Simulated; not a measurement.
# Electron bands of BN

BN in the orthorhombic space group Fmm2; a = 2.493 Å, b = 6.516 Å and c = 4.311 Å. The bands below were calculated with the LDA functional (a plane-wave cutoff of 420 eV and 10 × 10 × 10 k-points). Dots are the computed points. Zero is the top of the valence band.

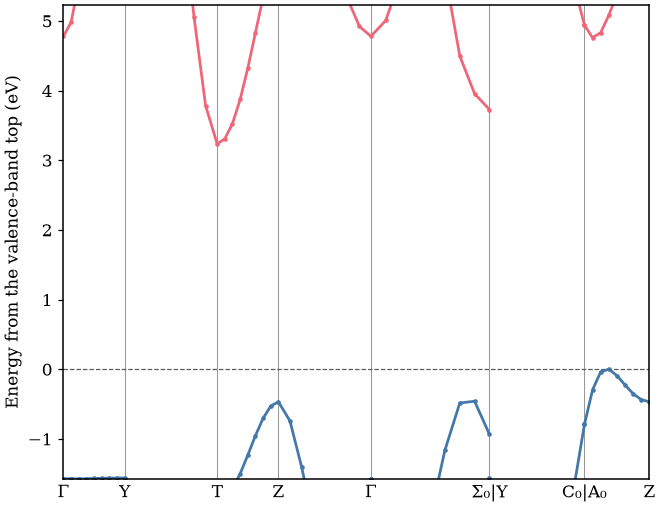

On the lines shown, the highest filled state is between A₀ and Z (about 38 % of the way from A₀), the lowest empty one at T. The gap between them is 3.23 eV and indirect; the smallest vertical gap is 4.41 eV, between Σ₀ and Γ (about 12 % of the way from Σ₀). Gaps from LDA tend to fall short of measured ones, often by a third or more. This is not the usual form of BN, which has the space group P6₃/mmc.

| point | highest filled (eV) | lowest empty (eV) | difference (eV) |
| --- | --- | --- | --- |
| Γ | −1.57 | 4.78 | 6.35 |
| Y | −1.56 | 9.96 | 11.53 |
| T | −1.91 | 3.23 | 5.14 |
| Z | −0.47 | 5.89 | 6.36 |
| Σ₀ | −0.93 | 3.73 | 4.66 |
| C₀ | −0.79 | 4.94 | 5.73 |
| A₀ | −0.79 | 4.94 | 5.73 |

Some of these levels lie outside the frame of the plot.

The run (SCF, dense-mesh levels and bands, from a saved state, LDA, BN, 2 atoms, k-mesh 10×10×10, cutoff 420 eV, dense mesh 12×12×12) took 1.5 s on 4 threads of Intel Xeon Platinum 8488C (Sapphire Rapids), shared host. The earlier runs whose files it reads are not counted.
